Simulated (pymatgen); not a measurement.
# AgBr: X-ray and neutron lines compared

AgBr, cubic, space group F4̄3m (No. 216), a = 6.240 Å (computed by DFT). Both patterns were computed from this one structure by kinematic theory, for Mo Kα radiation (0.7107 Å) and neutrons of 1.909 Å (nuclear scattering alone). The axis d doesn’t depend on the wavelength, so lines of the same planes stand at the same place.

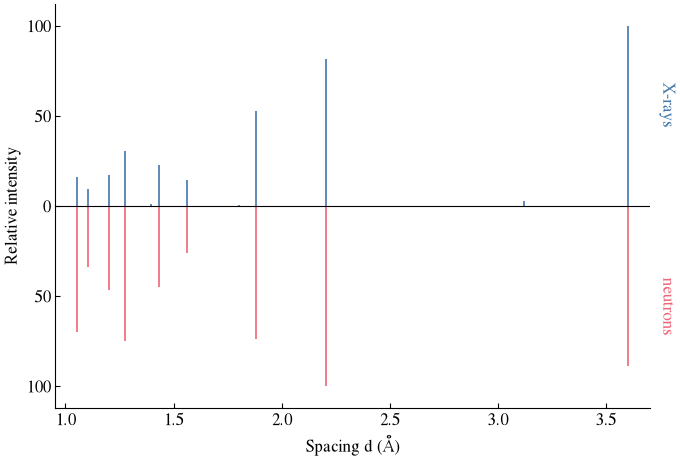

In the range that both cover, (111) (d = 3.603 Å) is the strongest line with X-rays and (220) (d = 2.206 Å) with neutrons. (531) goes from 16 % with X-rays to 70 % with neutrons. X-rays scatter from electrons, so Ag with 47 of them outweighs Br with 35, and the atoms' scattering falls off towards small d. Neutrons scatter from nuclei, without such a fall-off, and with scattering lengths that have nothing to do with the number of electrons: 5.9 fm for Ag and 6.8 fm for Br. The X-ray pattern was computed with the atoms at rest, the neutron pattern with B factors of 0.9 to 1.0 Å². Both patterns are scaled to their strongest line in the range shown; lines under about 0.5 % are missing. AgBr normally takes another structure (Fm3̄m).

Run times and hardware (pymatgen, AgBr), all on 1 thread of Arm Neoverse V1, shared host:

| run | wall time |
| --- | --- |
| X-ray powder pattern | 1.6 s |
| neutron powder pattern | 1.5 s |
